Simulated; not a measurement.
**Run report: In23As24, single-point calculation (part 1 of 2)**

System: In23As24 (defect cell, 47 atoms in the cell).
Method: DFT PBE, scalar-relativistic, plane waves, PAW, spin-polarised.

The structure derives from a Materials Project entry.

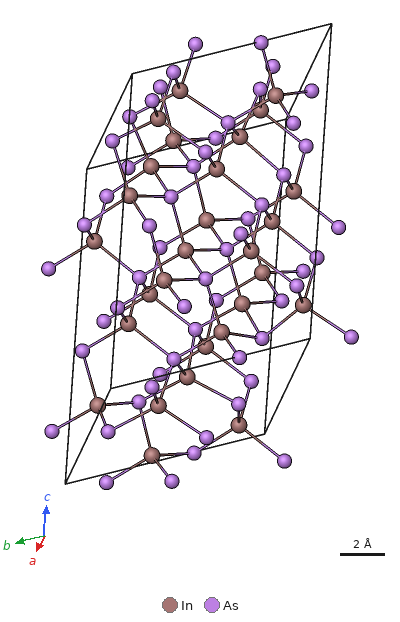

Figure 1. The input geometry (ball-and-stick view of the cell of the calculation, seen at an oblique angle; bonded neighbours outside the cell are drawn too). An atom can appear more than once, as a periodic image.

**The input**
```yaml
crystal:
  lattice:
    - [-6.4671, 3.733782, 7.088786]
    - [6.4671, -3.733782, 7.088786]
    - [6.4671, 11.201345, -7.088785]
  atoms:
    - { symbol: In, position: [0.9186072885, 0.583249013, -9.35268e-05] }
    - { symbol: In, position: [0.7383583656, 0.91282232, 0.1567917146] }
    - { symbol: In, position: [0.254366344, 0.4032978652, 0.1617363291] }
    - { symbol: In, position: [0.0833720782, 0.7483883668, 0.3289795886] }
    - { symbol: In, position: [0.5751980149, 0.2440230796, 0.3233263686] }
    - { symbol: In, position: [0.4184871529, 0.5824448597, 0.4991345978] }
    - { symbol: In, position: [0.9192434461, 0.0831749966, 0.5006139428] }
    - { symbol: In, position: [0.7544246168, 0.4193931078, 0.6709147198] }
    - { symbol: In, position: [0.2518007939, 0.9205531283, 0.6764489494] }
    - { symbol: In, position: [0.0924630359, 0.2414185064, 0.83803703] }
    - { symbol: In, position: [0.581494954, 0.7559396924, 0.8430395324] }
    - { symbol: In, position: [0.8161450747, 0.1703218535, -7.72849e-05] }
    - { symbol: In, position: [0.3441964133, 0.6822132838, -9.83596e-05] }
    - { symbol: In, position: [0.1770452725, 0.0116173214, 0.1619105036] }
    - { symbol: In, position: [0.6572506868, 0.4828838182, 0.1541920627] }
    - { symbol: In, position: [0.4989069295, 0.8331117007, 0.3306432235] }
    - { symbol: In, position: [-0.0038457841, 0.3317976956, 0.3296767721] }
    - { symbol: In, position: [0.833880107, 0.6681099468, 0.4996299011] }
    - { symbol: In, position: [0.3342369156, 0.1683734989, 0.5001575705] }
    - { symbol: In, position: [0.1681850643, 0.5023665947, 0.669178543] }
    - { symbol: In, position: [0.6664164361, 0.0020711603, 0.6701508864] }
    - { symbol: In, position: [0.5029271387, 0.3286267695, 0.8456171191] }
    - { symbol: In, position: [0.0150273386, 0.849656771, 0.8378808306] }
    - { symbol: As, position: [0.5660891764, 0.2287285723, -0.0001690953] }
    - { symbol: As, position: [0.1051422829, 0.7690333468, -0.0001232954] }
    - { symbol: As, position: [0.9385418214, 0.0984966533, 0.1646185649] }
    - { symbol: As, position: [0.4347767575, 0.6013950383, 0.161960194] }
    - { symbol: As, position: [0.2688175044, 0.9395809316, 0.3286712978] }
    - { symbol: As, position: [0.767519777, 0.4359664421, 0.3310313024] }
    - { symbol: As, position: [0.6046138993, 0.7725340906, 0.5000641472] }
    - { symbol: As, position: [0.1045204209, 0.2723524671, 0.4997544296] }
    - { symbol: As, position: [0.9401039042, 0.610863372, 0.6711430706] }
    - { symbol: As, position: [0.4364372806, 0.1048595692, 0.66882851] }
    - { symbol: As, position: [0.2726673316, 0.4393214428, 0.837874626] }
    - { symbol: As, position: [0.773773768, 0.9338139746, 0.8352290991] }
    - { symbol: As, position: [0.0157867823, 0.3500243629, -8.40513e-05] }
    - { symbol: As, position: [0.5044124905, 0.8976946608, -9.48067e-05] }
    - { symbol: As, position: [0.366456711, 0.1721136407, 0.1389737977] }
    - { symbol: As, position: [0.8450347621, 0.6837770598, 0.1636441783] }
    - { symbol: As, position: [0.6886935347, 0.0207168803, 0.3319060497] }
    - { symbol: As, position: [0.1878801145, 0.5168537822, 0.3288176706] }
    - { symbol: As, position: [0.0255686052, 0.8545750036, 0.501728136] }
    - { symbol: As, position: [0.5238707251, 0.3528016318, 0.498125733] }
    - { symbol: As, position: [0.3567385944, 0.6886832782, 0.6679049729] }
    - { symbol: As, position: [0.8589428395, 0.1879125626, 0.670928701] }
    - { symbol: As, position: [0.6813016256, 0.5200447033, 0.8361984021] }
    - { symbol: As, position: [0.2275205586, 0.0330923782, 0.8608124247] }
magnetization:
  spin_polarized: true
basis:
  ecutwfc: 420
  fft_grid_basis: typed
kpoints:
  mp_grid: { grid: [1, 1, 1] }
hamiltonian:
  xc: pbe
  pseudopotentials: { kind: paw }
scf:
  occupations: { method: gaussian, width: 0.05 }
  n_extra_bands: 17
output:
  forces: true
  stress: false
  eigenvalues: true
  bader: false
  write_density: false
  volumetric_format: npy
  populations: true
  band_densities:
    - { e_range: [-0.25, 0.25] }
    - { e_range: [-1.2, 0.0] }
    - { e_range: [0.0, 1.2] }
    - { e_range: [-0.18, 0.15] }
    - { e_range: [0.73, 0.79] }
    - { e_range: [-1.01, -0.67] }
    - { e_range: [1.29, 1.68] }
  dos:
    e_range: [-30, 8]
    de: 0.02
    method: { smearing: { sigma: 0.03, scheme: gaussian } }
    projected: { site_lists: { As: [As], In: [In] } }
checkpoint:
  read: start.run
  write: ck
  compress: false
  write_wavefunctions: false
  write_every: 100000
```

Command:
```bash
dft run input.yaml --threads 8 --pin off --max-ram 16384MiB --backend cpu --events-out ev --progress --plain --runs-dir out
```

**Output**
```
Warning: checkpoint.read: spin seed differs: saved 387dd88c6a90…, current 41879481ceb7…; the loaded state replaces the seed-built initial guess (but the starting_ns of a DFT+U solve that opens without the state's occupation matrices), so the run may converge into the producing seed's basin, or, where the symmetry group that follows from this deck's starting moments and starting_ns does not hold the saved magnetisation, lose that magnetisation at its first build. Where atoms have moved since the state was saved, this difference can also decide whether moments are moved with them. A self-consistent run of this deck without the state starts from its starting moments and, under a DFT+U term, its starting_ns
scf.n_extra_bands = 17 over 330 filled bands (N_el = 659.0): the run solves 347 bands
Engine: dft, aarch64-unknown-linux-gnu
Pseudopotentials: kind: paw
Pseudopotential: In, paw, valence charge 13, recommended cutoff 420 eV (normal), In.paw
Pseudopotential: As, paw, valence charge 15, recommended cutoff 420 eV (normal), As.paw
Functional definition: PBE
  parameter kappa = 0.804
  parameter beta = 0.06672455060314922
  exchange = pbe_x(kappa = kappa, mu = beta*pi^2/3)
  correlation = pbe_c(beta = beta)
Crystal: 47 atoms, lattice volume = 1369.369 Å³
Basis set: ecut = 420 eV, 26801 PW (Γ), exchange–correlation on 144×144×200 points (8 copies of the dense FFT grid, shifted against one another)
Bands: 347, of which v1, the nominal top of the filled ones, is band 330 counted from 1 (329 counted from 0)
Symmetry: 1 space group operations
Space group: P1 (ITA 1), of the structure as read, at distance tolerance 1.1e-4 Å
k-points: 1
Non-local potential: In, projectors of the file, l = 0: 2, l = 1: 2, l = 2: 2, l = 3: 2
Non-local potential: As, projectors of the file, l = 0: 2, l = 1: 2, l = 2: 3, l = 3: 1
PAW form: soft (Blöchl's): semilocal exchange-correlation on the pseudo side does not see the compensation charge
PAW one-centre angular grid: In, 590 points (default); XC on 64 Gauss nodes
PAW one-centre angular grid: As, 590 points (default); XC on 64 Gauss nodes
Initial density: read from a saved state, or passed on in memory by an earlier SCF of this step, an earlier step, the calling program or the single point that the run made first
Stability of the state it starts from, as read at its close in the collinear treatment: not read negative (Ritz values of 1 − χ₀K, real part plus size of imaginary part, from 0.018 to 0.025, by its mixing steps under no symmetry); its run was given moments
Initial wavefunctions: pseudopotential atomic-orbital guess
Functional: x = pbe(κ = 0.804, μ = 0.2195149727645171), c = pbe(β = 0.06672455060314922)
iter 1 solved again at ethr=2.80e-7 eV; its pass at ethr=3.10e-3 eV (dr2=1.84e-3 eV) is discarded
SCF iter   1: F=—  HF=-245305.826664 eV  |F-HF|=—  |Δ(HF+E_count)|=         —  Δρ=9.34e-7 (↑9.34e-7 ↓8.97e-7)  dr2=2.66e-8  dr2_m=4.15e-10  M=0.010 μB ∫|m|=0.011 μB  β_m=0.30  ethr=2.80e-7  ⟨swp⟩=2.0  Hψ=4268  notcnv=0
eigensolver tolerance schedule: the retry pair's looser diagonalisation over-reported the residual by 69275.54 of it (diagonalisation noise at an unbounded share of the residual, at the tolerance the schedule requests for it); recorded, not acted on — ethr = c·dr2/N_el stays at c = 1.0e-1
preconditioner: auto → Kerker (q_TF=auto, 2.415 Å⁻¹)  [metal: Δε(μ)=0.001 eV  Ē_g=11.689 eV  σ=0.050 eV  W_gap=0.01  n_scr=316 (ndim 8)  ℏωp=20.5 eV  f_vac=0.087  D(μ)=22.81/eV (n_scr^D=112)]
spin=Collinear: Kerker preconditioning applied to the charge; magnetization (m = ρ↑ − ρ↓) channel mixes plain (no charge-response kernel on spin).
SCF iter   2: F=—  HF=-245305.827166 eV  |F-HF|=—  |Δ(HF+E_count)|=   5.02e-4  Δρ=3.87e-7 (↑3.87e-7 ↓3.55e-7)  dr2=8.72e-9  dr2_m=3.98e-10  M=0.010 μB ∫|m|=0.011 μB  β_m=0.28  ethr=4.04e-12  ⟨swp⟩=7.0  Hψ=3728  notcnv=0
SCF iter   3: F=-245305.827166 eV  HF=-245305.827166 eV  |F-HF|=1.75e-9  |Δ(HF+E_count)|=  2.33e-10  Δρ=3.15e-7 (↑3.15e-7 ↓2.84e-7)  dr2=6.27e-9  dr2_m=3.89e-10  M=0.010 μB ∫|m|=0.011 μB  ethr=1.32e-12  ⟨swp⟩=1.0  Hψ=1403  notcnv=0
SCF 1 converged in 3 iterations: F = -245305.827166 eV  dr2 = 6.27e-9
  greatest PAW one-centre occupation: 0.999 electrons in one spin orbital (limit 2), on the As atom at site 23 (counted from 0), in its partial waves of l = 2
NSCF: frozen V_eff on 1 k-points
SCF converged after 3 iterations
Magnetization: 0.0099 μB (329.5050 up, 329.4950 down)
Absolute magnetization: 0.0113 μB (∫|ρ↑−ρ↓|, with the PAW one-centre terms)
Spin contamination: 0.0000 ħ² per cell (⟨S²⟩ above its minimum at these occupations)
Per-site moments (μB) at R_I (Å): [(6.505317289417068e-5, 1.088797481048805), (3.782888442325789e-5, 1.101623422061872), (4.168496415917054e-5, 1.1010074078911354), (3.3963918307069465e-5, 1.0996016358980032), (3.722025509124746e-5, 1.094666073306921), (3.243355437065791e-5, 1.093140009164678), (3.24108666310038e-5, 1.0929806939455353), (3.4058080447462045e-5, 1.0995843574456665), (3.72366494313508e-5, 1.0946733293556303), (4.167441675001832e-5, 1.1011230246839048), (3.782036645021612e-5, 1.1015895387604506), (4.7180350160417364e-5, 1.1029934202585643), (5.1839877182554555e-5, 1.098059922712152), (4.2153652681815455e-5, 1.0993053786312876), (3.933071165105032e-5, 1.1007803798830127), (1.929526718040921e-5, 1.0961034567286783), (1.925428979934706e-5, 1.0892014278340953), (1.648603691411646e-5, 1.0912175194836902), (1.6516471617647705e-5, 1.0912890309531136), (1.930656479802168e-5, 1.0960650078171372), (1.9267164919158845e-5, 1.089144598522638), (3.934135189331697e-5, 1.100764802639715), (4.242392734699926e-5, 1.099515109361685), (0.0008372324176367318, 1.1029934202585643), (0.0002802847178674408, 1.088797481048805), (0.00018060099554353173, 1.0972024279559922), (0.00017148685310873455, 1.1007803798830127), (9.526103481649751e-5, 1.0961034567286783), (0.00011698114612116398, 1.0892014278340953), (8.420350863783542e-5, 1.0912175194836902), (8.420525484579659e-5, 1.0912890309531136), (9.534893219229958e-5, 1.0960650078171372), (0.00011694419371680034, 1.089144598522638), (0.00017152737889345905, 1.100764802639715), (0.00018092382705655713, 1.0972959632228503), (0.0004246727406452484, 1.0927611557198837), (0.00024126337256540403, 1.1079467170157895), (0.00023499273538727714, 1.1006997926740996), (0.0003842950178456453, 1.1003460306667678), (0.00017294743632969453, 1.094666073306921), (0.00015023226414550477, 1.0996016358980032), (0.00015120044259945328, 1.0929806939455353), (0.00015129165295651656, 1.093140009164678), (0.00017311414436146377, 1.0946733293556303), (0.00015015133484745083, 1.0995843574456665), (0.00038411119832625995, 1.1002426706396244), (0.00023571566542249963, 1.1011230246839048)]
Free energy (F): -245305.827166 eV
Harris-Foulkes:  -245305.827166 eV  (|F-HF|=1.75e-9)
Internal energy: -245305.798649 eV  (E = F + TS)
E sigma→0 (E₀):  -245305.812908 eV
Entropy (-TS):   -0.028517 eV (-0.607 meV/atom)
Fermi energy:    7.187308 eV
--- Per-component energies (eV) ---
  E_band       = -7861.857013
  E_kinetic    = 8040.340785
  E_local      = -78615.815927  (includes V_loc(G=0)·N_el)
  E_nonlocal   = -7655.828103
  E_hartree    = 37971.137254
  E_xc         = -6841.307937
  E_vxc        = -4169.492607  (∫ρ·V_xc dr)
  E_paw        = -139604.017293  (= ΣΔE_a)
  E_vpaw       = -1403.333154  (= ΣTr[D̂ρ^β])
  E_aug_tail   = 0.000795  (compensation charges beyond the density's cutoff)
  E_ewald      = -58600.308224
  E_smearing   = -0.028517  (= −TS)
  E_closure    = 0.000000  (closes the sum)
  Σ components = -245305.827166   (vs F -245305.827166, Δ=0.00e0)
```

The run behind this (47 atoms in its input, 3 SCF iterations) took 33 s on 8 threads of Arm Neoverse V2, with a peak memory of 4.3 GiB. The host was shared, so the time is rough. The program was a development build.
